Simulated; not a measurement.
Single-point calculation of MgGe$_{2}$

- system: MgGe$_{2}$ (6 atoms in the cell)
- method: DFT r2SCAN, scalar-relativistic, plane waves, PAW, no spin polarisation

The structure derives from a Materials Project entry. It belongs to a series of runs on one base structure; here: structure listed in a database for this formula (C2/m, No. 12). Figures and captions count atoms from 1; the log counts them from 0 in places.

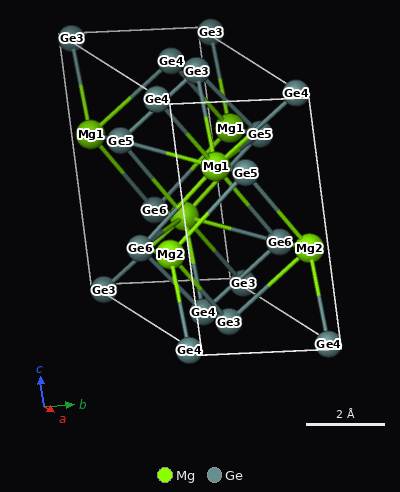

The structure as given in the input (ball-and-stick view of the cell 2 times as large as that of the calculation, set on its symmetry axes, seen slightly off an axis; atoms are numbered from 1 in the order of the input).

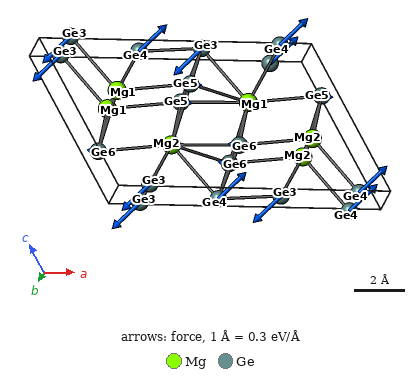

Forces on the atoms as blue arrows (ball-and-stick view of the cell 2 times as large as that of the calculation, set on its symmetry axes, seen at an oblique angle; atoms are numbered from 1 in the order of the input). The largest act on Ge3, Ge4 (0.49 eV/Å); Ge5, Ge6 (0.15 eV/Å). The geometry is not a stationary point of this energy.

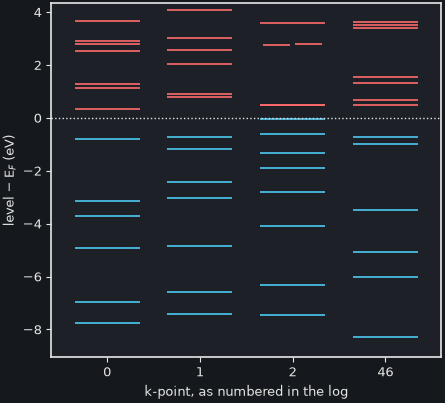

Kohn–Sham levels near the Fermi level (dotted) at the few k-points that the log prints; levels within 0.02 eV of each other stand side by side. The system is metallic on the full mesh.

The input that produced these results follows, with the program's output.

Input:
```yaml
crystal:
  lattice:
    - [5.521485, -1.849846, 0.0]
    - [5.521485, 1.849846, 0.0]
    - [-3.217625, 0.0, 6.007774]
  atoms:
    - { symbol: Mg, position: [0.184714, 0.184714, 0.650747] }
    - { symbol: Mg, position: [0.815286, 0.815286, 0.349253] }
    - { symbol: Ge, position: [0.11961, 0.11961, 0.01456] }
    - { symbol: Ge, position: [0.88039, 0.88039, 0.98544] }
    - { symbol: Ge, position: [0.470766, 0.470766, 0.706379] }
    - { symbol: Ge, position: [0.529234, 0.529234, 0.293621] }
basis:
  ecutwfc: 500
kpoints:
  mp_grid: { grid: [6, 6, 4] }
hamiltonian:
  xc: r2scan
scf:
  occupations: { method: gaussian, width: 0.1 }
  lower_state_search: "off"
output:
  forces: true
  stress: true
  eigenvalues: true
```

Launch command:
```bash
dft run input.yaml --threads 4 --pin off --max-ram 10240MiB --backend cpu --events-out ev --progress --plain --runs-dir out
```

Output:
```
Engine: dft, aarch64-unknown-linux-gnu
Pseudopotentials: kind: paw
Pseudopotential: Mg, paw, valence charge 10, recommended cutoff 500 eV (meta_gga), Mg.paw
Pseudopotential: Ge, paw, valence charge 14, recommended cutoff 500 eV (meta_gga), Ge.paw
Functional definition: r2SCAN
  parameter k0 = 0.174
  parameter k1 = 0.065
  parameter a1 = 4.9479
  exchange = r2scan_x(k0 = k0, k1 = k1, a1 = a1)
  correlation = r2scan_c
Crystal: 6 atoms, lattice volume = 122.726 Å³
Basis set: ecut = 500 eV, 3147 PW (Γ), exchange–correlation on 180×180×200 points (64 copies of the dense FFT grid, shifted against one another)
Bands: 46, of which v1, the nominal top of the filled ones, is band 38 counted from 1 (37 counted from 0)
Symmetry: 4 space group operations
Space group: C2/m (ITA 12), of the structure as read, at distance tolerance 5.0e-5 Å
k-points: 47 of 144
Non-local potential: Mg, projectors of the file, l = 0: 3, l = 1: 2, l = 2: 1
Non-local potential: Ge, projectors of the file, l = 0: 2, l = 1: 2, l = 2: 3, l = 3: 1
PAW form: soft (Blöchl's): semilocal exchange-correlation on the pseudo side does not see the compensation charge
PAW frozen core: Mg, regenerated for the run's functional (the file was generated under x = pbe(κ = 0.804, μ = 0.2195149727645171), c = pbe(β = 0.06672455060314922))
PAW frozen core: Ge, regenerated for the run's functional (the file was generated under x = pbe(κ = 0.804, μ = 0.2195149727645171), c = pbe(β = 0.06672455060314922))
PAW one-centre angular grid: Mg, 302 points (default); XC on 224 Gauss nodes
PAW one-centre angular grid: Ge, 590 points (default); XC on 160 Gauss nodes
Initial density: superposition of atomic densities (neutral atoms: chi_scale 0, normalization atom), corrected by the library's trained network
Initial wavefunctions: pseudopotential atomic-orbital guess
Functional: x = r2scan, c = r2scan; τ floored in thin density (d = 2e-4 eV/Å³)
SCF iter   1: F=-21063.642494 eV  HF=-21063.618506 eV  |F-HF|=2.40e-2  |Δ(HF+E_count)|=         —  Δρ=7.35e-3  dr2=4.74e-2  dr2_τ=4.58e-3  ethr=1.77e-3  ⟨swp⟩=6.3  Hψ=8255  notcnv=0  defer=4
preconditioner: auto → Kerker (q_TF=auto, 2.519 Å⁻¹)  [metal: Δε(μ)=0.056 eV  Ē_g=21.751 eV  σ=0.100 eV  W_gap=0.29  n_scr=32 (ndim 8)  ℏωp=26.0 eV  f_vac=0.000  D(μ)=1.83/eV (n_scr^D=6)]
SCF iter   2: F=-21063.674468 eV  HF=-21063.680740 eV  |F-HF|=6.27e-3  |Δ(HF+E_count)|=   6.22e-2  Δρ=3.55e-3  dr2=2.47e-2  dr2_τ=1.53e-4  ethr=6.23e-5  ⟨swp⟩=2.0  Hψ=4773  notcnv=0  defer=115
SCF iter   3: F=-21063.677898 eV  HF=-21063.682853 eV  |F-HF|=4.95e-3  |Δ(HF+E_count)|=   2.11e-3  Δρ=2.10e-3  dr2=1.28e-2  dr2_τ=7.16e-5  ethr=3.25e-5  ⟨swp⟩=1.0  Hψ=2235  notcnv=0  defer=115
SCF iter   4: F=-21063.682176 eV  HF=-21063.682651 eV  |F-HF|=4.74e-4  |Δ(HF+E_count)|=   2.02e-4  Δρ=5.69e-4  dr2=9.55e-4  dr2_τ=3.37e-6  ethr=1.69e-5  ⟨swp⟩=2.0  Hψ=2654  notcnv=0  defer=115
SCF iter   5: F=-21063.682581 eV  HF=-21063.682576 eV  |F-HF|=4.43e-6  |Δ(HF+E_count)|=   7.45e-5  Δρ=2.15e-4  dr2=8.07e-5  dr2_τ=4.23e-7  ethr=1.26e-6  ⟨swp⟩=2.1  Hψ=3658  notcnv=0  defer=115
SCF iter   6: F=-21063.682610 eV  HF=-21063.682606 eV  |F-HF|=3.92e-6  |Δ(HF+E_count)|=   2.94e-5  Δρ=6.01e-5  dr2=6.98e-6  dr2_τ=3.69e-8  ethr=1.06e-7  ⟨swp⟩=2.0  Hψ=3714  notcnv=0  defer=115
SCF iter   7: F=-21063.682612 eV  HF=-21063.682612 eV  |F-HF|=1.20e-7  |Δ(HF+E_count)|=   5.93e-6  Δρ=1.60e-5  dr2=7.41e-7  dr2_τ=5.53e-9  ethr=9.18e-9  ⟨swp⟩=2.0  Hψ=2554  notcnv=0  defer=115
SCF iter   8: F=-21063.682612 eV  HF=-21063.682612 eV  |F-HF|=3.18e-8  |Δ(HF+E_count)|=   3.43e-7  Δρ=7.18e-6  dr2=1.42e-7  dr2_τ=5.04e-10  ethr=9.75e-10  ⟨swp⟩=3.0  Hψ=3755  notcnv=0  defer=115
SCF iter   9: F=-21063.682612 eV  HF=-21063.682612 eV  |F-HF|=6.04e-8  |Δ(HF+E_count)|=   5.79e-8  Δρ=4.75e-6  dr2=3.22e-8  dr2_τ=2.70e-10  ethr=1.32e-10  ⟨swp⟩=9.3  Hψ=8928  notcnv=0
SCF 1 converged in 9 iterations: F = -21063.682612 eV  dr2 = 3.22e-8
  greatest PAW one-centre occupation: 1.000 electrons in one spin orbital (limit 2), on the Mg atom at site 1 (counted from 0), in its partial waves of l = 0
SCF converged after 9 iterations
Free energy (F): -21063.682612 eV
Harris-Foulkes:  -21063.682612 eV  (|F-HF|=6.04e-8)
Internal energy: -21063.672835 eV  (E = F + TS)
E sigma→0 (E₀):  -21063.677723 eV
Entropy (-TS):   -0.009777 eV (-1.630 meV/atom)
Fermi energy:    8.677206 eV
--- Per-component energies (eV) ---
  E_band       = -1294.953444
  E_kinetic    = 589.887640
  E_local      = -12392.334233  (includes V_loc(G=0)·N_el)
  E_nonlocal   = 1861.692512
  E_hartree    = 5173.121733
  E_xc         = -329.081965
  E_vxc        = -349.234241  (∫ρ·V_xc dr)
  E_paw        = -8719.722909  (= ΣΔE_a)
  E_vpaw       = -1372.290378  (= ΣTr[D̂ρ^β])
  E_aug_tail   = 0.000061  (compensation charges beyond the density's cutoff)
  E_vtau       = 21.085906  (kinetic-family band-sum trace: ∫τ·v_τ [+ j·A + Jᵃ·Aᵃ] dr)
  E_ewald      = -7242.840195
  E_core_change = -4.395479  (= ΣΔE_core)
  E_smearing   = -0.009777  (= −TS)
  E_closure    = -0.000000  (closes the sum)
  Σ components = -21063.682612   (vs F -21063.682612, Δ=0.00e0)
--- Forces (eV/Å), atoms counted from 1 ---
  atom   1  Mg    -0.06101547     0.00000000     0.01663568
  atom   2  Mg     0.06101547    -0.00000000    -0.01663568
  atom   3  Ge    -0.34703504    -0.00000000    -0.34359087
  atom   4  Ge     0.34703504     0.00000000     0.34359087
  atom   5  Ge     0.14650152     0.00000000    -0.01575683
  atom   6  Ge    -0.14650152    -0.00000000     0.01575683
  max |Σ_I F_I| component: 2.78e-17 eV/Å
--- Stress (GPa, compression-positive) ---
       -2.245883       0.000000      -1.170485
        0.000000      -2.856830      -0.000000
       -1.170485      -0.000000      -2.123291
  P = ⅓ Tr σ = -2.4087 GPa (-24.087 kbar)
--- Band table (eV; the first three rows and the last of 47) ---
  k-point 0: bands = ["-70.7495", "-70.7492", "-35.8546", "-35.8539", "-35.8530", "-35.8518", "-35.8364", "-35.8341", "-16.4822", "-16.4799", "-16.4797", "-16.4475", "-16.4395", "-16.4378", "-16.4184", "-16.4021", "-16.3957", "-16.3877", "-16.3738", "-16.3686", "-16.3644", "-16.3576", "-16.3373", "-16.3259", "-16.3163", "-16.2950", "-16.2949", "-16.2767", "-3.8712", "-0.3787", "0.9303", "1.7318", "3.7522", "4.9843", "5.5402", "7.8831", "9.0119", "9.7921", "9.9665", "11.1917", "11.4613", "11.5921", "12.3497", "13.0957", "13.9504", "14.5968"]
  k-point 1: bands = ["-70.7495", "-70.7492", "-35.8546", "-35.8539", "-35.8530", "-35.8518", "-35.8364", "-35.8341", "-16.4816", "-16.4814", "-16.4783", "-16.4458", "-16.4377", "-16.4368", "-16.4208", "-16.4060", "-16.4001", "-16.3909", "-16.3678", "-16.3660", "-16.3621", "-16.3576", "-16.3384", "-16.3261", "-16.3160", "-16.2952", "-16.2950", "-16.2774", "-3.7175", "-1.1816", "1.2629", "2.0819", "3.8238", "5.6356", "6.2494", "7.5188", "7.9544", "9.4622", "9.5834", "10.7321", "11.2629", "11.6910", "12.7573", "13.1314", "13.1931", "14.5252"]
  k-point 2: bands = ["-70.7495", "-70.7492", "-35.8545", "-35.8539", "-35.8530", "-35.8519", "-35.8364", "-35.8341", "-16.4820", "-16.4810", "-16.4778", "-16.4412", "-16.4384", "-16.4358", "-16.4237", "-16.4092", "-16.4033", "-16.3936", "-16.3639", "-16.3624", "-16.3608", "-16.3575", "-16.3397", "-16.3261", "-16.3157", "-16.2954", "-16.2951", "-16.2780", "-3.5091", "-1.7655", "1.2351", "2.3569", "4.5803", "5.8682", "6.7873", "7.3423", "8.0526", "8.6344", "9.1492", "9.1739", "11.4537", "11.4600", "12.2603", "13.8956", "14.2235", "14.4164"]
  k-point 46: bands = ["-70.7494", "-70.7493", "-35.8547", "-35.8541", "-35.8528", "-35.8517", "-35.8362", "-35.8343", "-16.4830", "-16.4807", "-16.4789", "-16.4406", "-16.4395", "-16.4372", "-16.4214", "-16.4062", "-16.4046", "-16.3937", "-16.3681", "-16.3623", "-16.3594", "-16.3473", "-16.3416", "-16.3281", "-16.3173", "-16.2951", "-16.2940", "-16.2809", "-3.1673", "-1.9087", "0.3793", "2.6537", "3.6110", "5.1869", "7.6863", "7.9408", "9.1584", "9.3574", "9.9945", "10.2187", "12.0671", "12.2062", "12.2969", "13.4724", "13.4957", "13.9365"]
```

Summary:

- outcome: converged
- space group (tolerance 0.01 Å): C2/m (12)
- electrons treated: 76
- free energy: −21063.6826 eV
- Fermi energy: 8.677 eV
- gap on the k-point mesh: none (metallic)
- pressure: −2.41 GPa
- largest force (length of the vector): 0.488 eV/Å
- hardware: 4 threads of Arm Neoverse V1, 24 GiB of memory available, shared host
- wall time: 11 s (CPU time 42 s)
- peak memory: 1 GiB
